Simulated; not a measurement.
Run report: LuGaCoO₄, single-point calculation (part 1 of 2)

The run: single-point calculation of LuGaCoO₄ (R3m, 7 atoms in the cell). Method and program: DFT PBEsol+U, scalar-relativistic, plane waves, PAW, Ueff = 3.32 eV on Co d, spin-polarised.

The structure derives from a Materials Project entry. Figures and captions count atoms from 1; the log counts them from 0 in places.

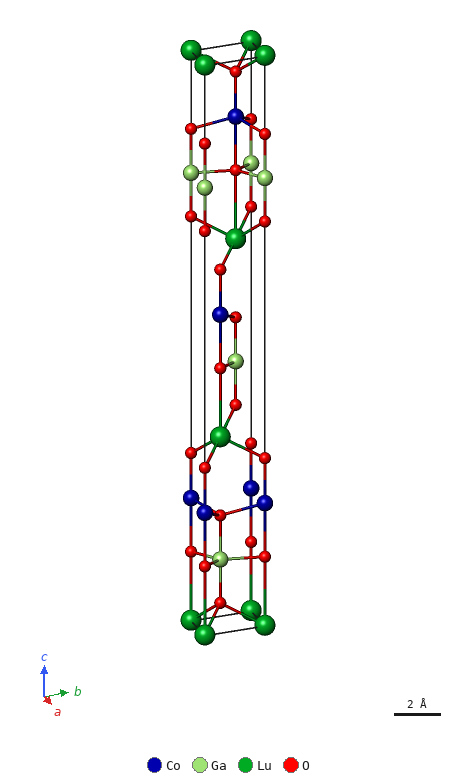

Fig. 1: The input geometry (ball-and-stick view of the cell 3 times as large as that of the calculation, set on its symmetry axes, seen slightly off an axis). An atom can appear more than once, as a periodic image.

## Input
```yaml
crystal:
  lattice:
    - [1.71789621, 0.99182784, 8.46687801]
    - [-1.71789621, 0.99182784, 8.46687801]
    - [0.0, -1.98365568, 8.46687801]
  atoms:
    - { symbol: Co, position: [0.784234, 0.784234, 0.784234], spin: 3.0 }
    - { symbol: Ga, position: [0.213719, 0.213719, 0.213719] }
    - { symbol: Lu, position: [0.998516, 0.998516, 0.998516] }
    - { symbol: O, position: [0.705236, 0.705236, 0.705236] }
    - { symbol: O, position: [0.289982, 0.289982, 0.289982] }
    - { symbol: O, position: [0.878258, 0.878258, 0.878258] }
    - { symbol: O, position: [0.136454, 0.136454, 0.136454] }
basis:
  ecutwfc: 420
kpoints:
  mp_grid: { grid: [6, 6, 6] }
hamiltonian:
  xc: pbesol
  hubbard: { sites: [{ species: Co, l: d, u_eff: 3.32 }] }
scf:
  occupations: { method: gaussian, width: 0.1 }
  lower_state_search: "off"
output:
  forces: true
  stress: true
  eigenvalues: true
  populations: true
magnetization:
  spin_polarized: true
```

Command:
```bash
dft run input.yaml --threads 8 --pin off --max-ram 14336MiB --backend cpu --events-out ev --progress --plain --runs-dir out
```

## What the program printed
```
basis.fft_grid_basis auto: the FFT boxes are laid along the combinations [[1, 0, -1], [0, 1, -1], [0, 0, 1]] of the cell's own vectors, 3.436, 3.436 and 8.696 Å long. The dense box has 24×24×60 points. Along the cell's own vectors, as sized, it would have 60×60×60, 6.25 times as many. Of the 6 symmetry operations that the crystal satisfies within crystal.symmetry.tolerance (time reversal apart; of a slab, those that keep its plane) the dense box along the cell's own vectors carries 6, and the one as laid loses 4 of those. basis.fft_grid_basis: typed keeps the cell's own vectors: state it where this run's energies or levels are differenced outside the engine with another run's, or held beside a run that keeps those vectors.
Co: projections on atomic orbitals take those of the free atom [Ne] 3s2 3p6 3d7 4s2, of charge +0.00 (hamiltonian.pseudopotentials.projection_atoms); the dataset's partial waves leave at most 1.4e-6 of an orbital's norm unspanned inside its sphere
Ga: projections on atomic orbitals take those of the free atom [Ar] 3d10 4s2 4p1, of charge +0.00 (hamiltonian.pseudopotentials.projection_atoms); the dataset's partial waves leave at most 1.1e-6 of an orbital's norm unspanned inside its sphere
Lu: projections on atomic orbitals take those of the free atom [Kr 4d10] 4f14 5s2 5p6 5d1 6s2, of charge +0.00 (hamiltonian.pseudopotentials.projection_atoms); the dataset's partial waves leave at most 5.1e-5 of an orbital's norm unspanned inside its sphere
O: projections on atomic orbitals take those of the free atom [He] 2s2 2p4, of charge +0.00 (hamiltonian.pseudopotentials.projection_atoms); the dataset's partial waves leave at most 1.9e-8 of an orbital's norm unspanned inside its sphere
Engine: dft, aarch64-unknown-linux-gnu
Pseudopotentials: kind: paw
Pseudopotential: Co, paw, valence charge 17, recommended cutoff 420 eV (normal), Co.paw
Pseudopotential: Ga, paw, valence charge 13, recommended cutoff 420 eV (normal), Ga.paw
Pseudopotential: Lu, paw, valence charge 25, recommended cutoff 420 eV (normal), Lu.paw
Pseudopotential: O, paw, valence charge 6, recommended cutoff 420 eV (normal), O.paw
Functional definition: PBEsol
  exchange = pbesol_x
  correlation = pbesol_c
Crystal: 7 atoms, lattice volume = 86.558 Å³
Basis set: ecut = 420 eV, 1709 PW (Γ), FFT grids on a1−a3, a2−a3, a3, exchange–correlation on 48×48×120 points (8 copies of the dense FFT grid, shifted against one another)
Bands: 50, of which v1, the nominal top of the filled ones, is band 40 counted from 1 (39 counted from 0)
Symmetry: 6 space group operations
Space group: R3m (ITA 160), of the structure as read, at distance tolerance 4.4e-5 Å
Magnetic group: BNS 160.65 (UNI 1295), of the structure as read, at distance tolerance 4.4e-5 Å
k-points: 32 of 216 (time reversal used)
Non-local potential: Co, projectors of the file, l = 0: 3, l = 1: 2, l = 2: 3, l = 3: 1
Non-local potential: Ga, projectors of the file, l = 0: 2, l = 1: 2, l = 2: 3, l = 3: 1
Non-local potential: Lu, projectors of the file, l = 0: 3, l = 1: 2, l = 2: 2, l = 3: 3
Non-local potential: O, projectors of the file, l = 0: 2, l = 1: 2, l = 2: 1
PAW form: soft (Blöchl's): semilocal exchange-correlation on the pseudo side does not see the compensation charge
PAW frozen core: Co, regenerated for the run's functional, and the local potential with it (the file was generated under x = pbe(κ = 0.804, μ = 0.2195149727645171), c = pbe(β = 0.06672455060314922))
PAW frozen core: Ga, regenerated for the run's functional, and the local potential with it (the file was generated under x = pbe(κ = 0.804, μ = 0.2195149727645171), c = pbe(β = 0.06672455060314922))
PAW frozen core: Lu, regenerated for the run's functional, and the local potential with it (the file was generated under x = pbe(κ = 0.804, μ = 0.2195149727645171), c = pbe(β = 0.06672455060314922))
PAW frozen core: O, regenerated for the run's functional, and the local potential with it (the file was generated under x = pbe(κ = 0.804, μ = 0.2195149727645171), c = pbe(β = 0.06672455060314922))
PAW one-centre angular grid: Co, 590 points (default); XC on 64 Gauss nodes
PAW one-centre angular grid: Ga, 590 points (default); XC on 64 Gauss nodes
PAW one-centre angular grid: Lu, 590 points (default); XC on 64 Gauss nodes
PAW one-centre angular grid: O, 110 points (default); XC on 64 Gauss nodes
Initial density: superposition of atomic densities (chi_scale 0.1, normalization cell, long waves kept whole (reshape's long-wave potential 1.06 eV rms))
Starting moments: Σ|m| = 3 μB on 1 of 7 sites
Initial wavefunctions: pseudopotential atomic-orbital guess
Functional: x = pbesol(κ = 0.804, μ = 0.12345679012345678), c = pbesol(β = 0.046)
SCF iter   1: F=—  HF=-25701.381253 eV  |F-HF|=—  |Δ(HF+E_count)|=         —  Δρ=1.74e-1 (↑7.39e-2 ↓1.74e-1)  dr2=6.93e1  dr2_m=3.77e0  M=1.898 μB ∫|m|=1.960 μB  β_m=0.30  ethr=3.10e-3  ⟨swp⟩=6.2  Hψ=14063  notcnv=0  defer=6
preconditioner: auto → Kerker (q_TF=auto, 2.687 Å⁻¹)  [metal: Δε(μ)=0.048 eV  Ē_g=14.851 eV  σ=0.100 eV  W_gap=0.27  n_scr=30 (ndim 8)  ℏωp=33.2 eV  f_vac=0.002  D(μ)=3.89/eV (n_scr^D=36)]
spin=Collinear: Kerker preconditioning applied to the charge; magnetization (m = ρ↑ − ρ↓) channel mixes plain (no charge-response kernel on spin).
SCF iter   2: F=—  HF=-25698.971656 eV  |F-HF|=—  |Δ(HF+E_count)|=    2.41e0  Δρ=2.01e-1 (↑6.03e-2 ↓2.01e-1)  dr2=9.85e1  dr2_m=5.47e0  M=4.962 μB ∫|m|=4.963 μB  β_m=0.30  ethr=3.10e-3  ⟨swp⟩=4.1  Hψ=7848  notcnv=0  defer=208
preconditioner: auto → Resta (q_TF=auto, 2.687 Å⁻¹)  ε∞=6.1  [insulator: Δε(μ)=0.161 eV  Ē_g=14.743 eV  σ=0.100 eV  W_gap=0.65  n_scr=30 (ndim 8)  ℏωp=33.2 eV  f_vac=0.003  D(μ)=0.93/eV (n_scr^D=2)  ε∞_Penn≈6.1]
spin=Collinear: Resta preconditioning applied to the charge; magnetization (m = ρ↑ − ρ↓) channel mixes plain (no charge-response kernel on spin).
SCF iter   3: F=—  HF=-25695.079786 eV  |F-HF|=—  |Δ(HF+E_count)|=    3.89e0  Δρ=5.61e-2 (↑3.25e-2 ↓5.61e-2)  dr2=5.98e0  dr2_m=7.96e-1  M=3.000 μB ∫|m|=3.012 μB  β_m=0.30  ethr=3.10e-3  ⟨swp⟩=4.0  Hψ=9575  notcnv=0  defer=229
Mixer restart at iter 3: flushing history
spin-set hold released at iteration 3 (the charge has settled, or the pull on large starting moments outlasts its swing): the magnetisation degrees of freedom join the quasi-Newton model from the next iteration; the mixer history was flushed
SCF iter   4: F=—  HF=-25694.554567 eV  |F-HF|=—  |Δ(HF+E_count)|=   5.25e-1  Δρ=4.08e-2 (↑2.68e-2 ↓4.08e-2)  dr2=3.32e0  dr2_m=4.48e-1  M=3.000 μB ∫|m|=3.019 μB  β_m=0.65  ethr=3.10e-3  ⟨swp⟩=3.1  Hψ=5117  notcnv=0  defer=264
SCF iter   5: F=—  HF=-25694.911845 eV  |F-HF|=—  |Δ(HF+E_count)|=   3.57e-1  Δρ=1.57e-2 (↑9.89e-3 ↓1.57e-2)  dr2=5.61e-1  dr2_m=1.67e-2  M=3.000 μB ∫|m|=3.015 μB  β_m=0.64  ethr=3.10e-3  ⟨swp⟩=5.1  Hψ=7568  notcnv=0  defer=204
SCF iter   6: F=—  HF=-25694.787803 eV  |F-HF|=—  |Δ(HF+E_count)|=   1.24e-1  Δρ=1.13e-2 (↑4.60e-3 ↓1.13e-2)  dr2=1.29e-1  dr2_m=1.74e-2  M=3.000 μB ∫|m|=3.017 μB  β_m=0.59  ethr=7.10e-4  ⟨swp⟩=4.1  Hψ=7239  notcnv=0  defer=262
SCF iter   7: F=—  HF=-25694.779395 eV  |F-HF|=—  |Δ(HF+E_count)|=   8.41e-3  Δρ=6.63e-3 (↑2.97e-3 ↓6.63e-3)  dr2=4.54e-2  dr2_m=7.08e-3  M=3.000 μB ∫|m|=3.016 μB  β_m=0.80  ethr=1.63e-4  ⟨swp⟩=2.8  Hψ=6247  notcnv=0  defer=261
SCF iter   8: F=—  HF=-25694.839938 eV  |F-HF|=—  |Δ(HF+E_count)|=   6.05e-2  Δρ=6.77e-3 (↑4.45e-3 ↓6.77e-3)  dr2=5.71e-2  dr2_m=3.25e-3  M=3.000 μB ∫|m|=3.015 μB  β_m=0.65  ethr=5.75e-5  ⟨swp⟩=3.0  Hψ=8100  notcnv=0  defer=261
SCF iter   9: F=—  HF=-25694.831424 eV  |F-HF|=—  |Δ(HF+E_count)|=   8.51e-3  Δρ=3.44e-3 (↑6.81e-4 ↓3.44e-3)  dr2=5.22e-3  dr2_m=2.16e-3  M=3.000 μB ∫|m|=3.016 μB  β_m=0.82  ethr=5.75e-5  ⟨swp⟩=3.0  Hψ=6651  notcnv=0  defer=263
SCF iter  10: F=—  HF=-25694.847074 eV  |F-HF|=—  |Δ(HF+E_count)|=   1.57e-2  Δρ=2.88e-3 (↑1.41e-3 ↓2.88e-3)  dr2=6.01e-3  dr2_m=1.25e-3  M=3.000 μB ∫|m|=3.017 μB  β_m=0.79  ethr=6.61e-6  ⟨swp⟩=3.1  Hψ=6874  notcnv=0  defer=263
SCF iter  11: F=—  HF=-25694.850916 eV  |F-HF|=—  |Δ(HF+E_count)|=   3.84e-3  Δρ=1.67e-3 (↑5.22e-4 ↓1.67e-3)  dr2=2.28e-3  dr2_m=4.03e-4  M=3.000 μB ∫|m|=3.017 μB  β_m=0.90  ethr=6.61e-6  ⟨swp⟩=2.2  Hψ=5514  notcnv=0  defer=263
SCF iter  12: F=—  HF=-25694.851330 eV  |F-HF|=—  |Δ(HF+E_count)|=   4.14e-4  Δρ=6.88e-4 (↑2.64e-4 ↓6.88e-4)  dr2=3.07e-4  dr2_m=7.84e-5  M=3.000 μB ∫|m|=3.017 μB  β_m=0.82  ethr=2.89e-6  ⟨swp⟩=2.0  Hψ=5399  notcnv=0  defer=263
SCF iter  13: F=—  HF=-25694.851832 eV  |F-HF|=—  |Δ(HF+E_count)|=   5.02e-4  Δρ=1.29e-4 (↑1.02e-4 ↓1.29e-4)  dr2=4.69e-5  dr2_m=2.10e-6  M=3.000 μB ∫|m|=3.017 μB  β_m=0.91  ethr=3.89e-7  ⟨swp⟩=3.1  Hψ=6507  notcnv=0  defer=263
SCF iter  14: F=—  HF=-25694.851843 eV  |F-HF|=—  |Δ(HF+E_count)|=   1.10e-5  Δρ=1.24e-4 (↑1.14e-4 ↓1.24e-4)  dr2=3.47e-5  dr2_m=3.89e-7  M=3.000 μB ∫|m|=3.017 μB  β_m=0.81  ethr=5.94e-8  ⟨swp⟩=2.8  Hψ=6685  notcnv=0  defer=259
SCF iter  15: F=—  HF=-25694.851834 eV  |F-HF|=—  |Δ(HF+E_count)|=   8.85e-6  Δρ=4.16e-5 (↑2.86e-5 ↓4.16e-5)  dr2=2.95e-6  dr2_m=1.59e-7  M=3.000 μB ∫|m|=3.017 μB  β_m=0.73  ethr=4.39e-8  ⟨swp⟩=2.1  Hψ=5218  notcnv=0  defer=259
SCF iter  16: F=—  HF=-25694.851835 eV  |F-HF|=—  |Δ(HF+E_count)|=   1.30e-6  Δρ=2.97e-5 (↑2.36e-5 ↓2.97e-5)  dr2=1.56e-6  dr2_m=2.13e-8  M=3.000 μB ∫|m|=3.017 μB  β_m=0.68  ethr=3.73e-9  ⟨swp⟩=3.1  Hψ=6587  notcnv=0  defer=259
SCF iter  17: F=—  HF=-25694.851835 eV  |F-HF|=—  |Δ(HF+E_count)|=   9.24e-8  Δρ=9.87e-6 (↑9.87e-6 ↓8.62e-6)  dr2=2.97e-7  dr2_m=2.86e-9  M=3.000 μB ∫|m|=3.017 μB  β_m=0.73  ethr=1.97e-9  ⟨swp⟩=2.3  Hψ=5531  notcnv=0  defer=259
SCF iter  18: F=-25694.851835 eV  HF=-25694.851835 eV  |F-HF|=6.42e-9  |Δ(HF+E_count)|=   9.72e-8  Δρ=3.13e-6 (↑2.81e-6 ↓3.13e-6)  dr2=4.04e-8  dr2_m=2.26e-10  M=3.000 μB ∫|m|=3.017 μB  ethr=1.27e-10  ⟨swp⟩=16.0  Hψ=22149  notcnv=0
SCF 1 converged in 18 iterations: F = -25694.851835 eV  dr2 = 4.04e-8
  greatest PAW one-centre occupation: 1.004 electrons in one spin orbital (limit 2), on the Co atom at site 0 (counted from 0), in its partial waves of l = 1
```

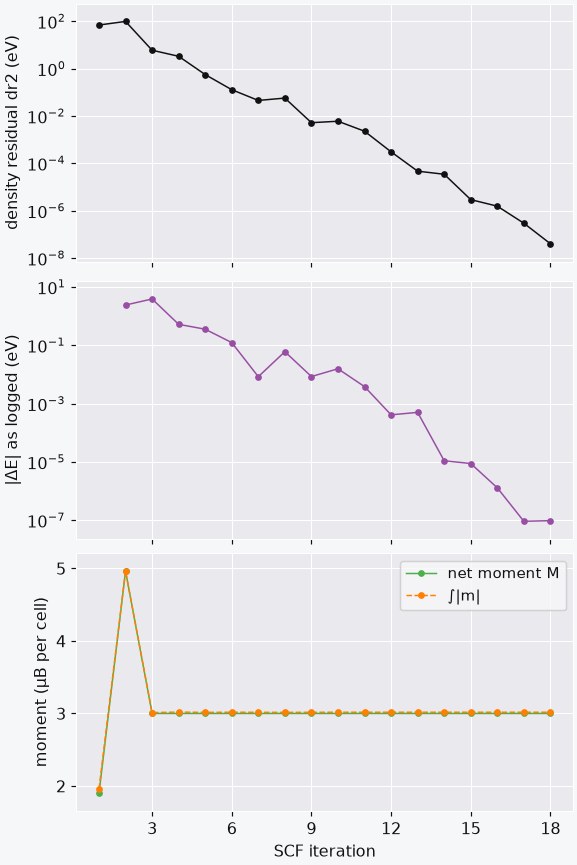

Fig. 2: Convergence of the self-consistent field: density residual dr2, size of the energy change and magnetic moment against the SCF iteration. The residual falls almost steadily, with no more than small rises. The net moment goes from 1.9 to 3.0 μB per cell, with excursions between 1.9 and 5.0 on the way.

Time and hardware: the PBEsol+U single point behind this (7 atoms in its input) needed 9.4 s of wall time on 8 threads of Arm Neoverse V2, with a peak memory of 0.79 GiB. The host was shared with other jobs. The program was a development build.
